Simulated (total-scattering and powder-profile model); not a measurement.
# Pair distribution function of EuGa₄

EuGa₄, tetragonal, space group I4/mmm (No. 139); a = 4.420 Å and c = 10.720 Å. The reduced pair distribution function G(r) below was computed from this structure for neutrons, with data up to Q = 25 Å⁻¹.

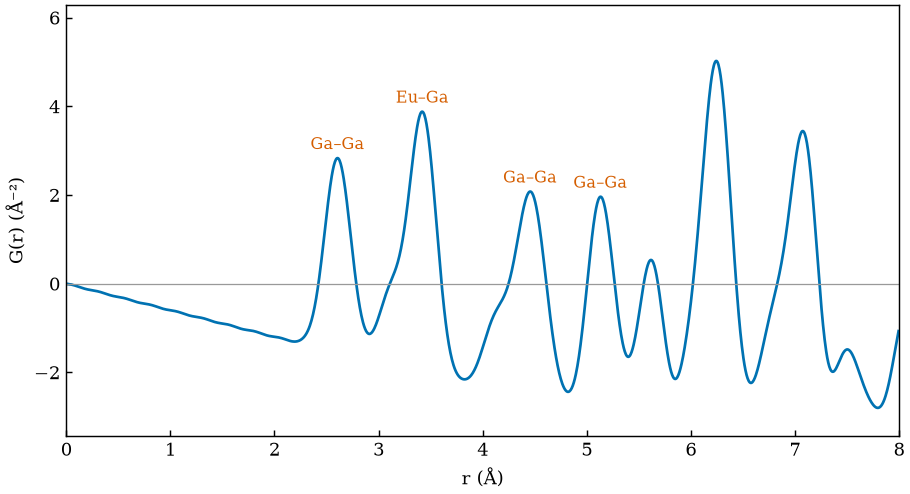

Ga–Ga pairs make the first peak, at 2.61 Å. In the structure Ga has on average 4.5 Ga neighbours at 2.57 to 2.61 Å. Next come Ga–Ga pairs at 3.13 Å. Below the first distance there are no pairs, so G(r) falls along −4πρ₀r, here with ρ₀ = 0.048 atoms/Å³.

| pair | distance (Å) | neighbours per first atom |
| --- | --- | --- |
| Ga–Ga | 2.57 to 2.61 | 4.5 |
| Ga–Ga | 3.13 | 2 |
| Eu–Ga | 3.38 to 3.47 | 16 |
| Eu–Ga | 4.07 | 2 |
| Ga–Ga | 4.19 | 2 |
| Eu–Eu | 4.42 | 4 |
| Ga–Ga | 4.42 to 4.54 | 8 |
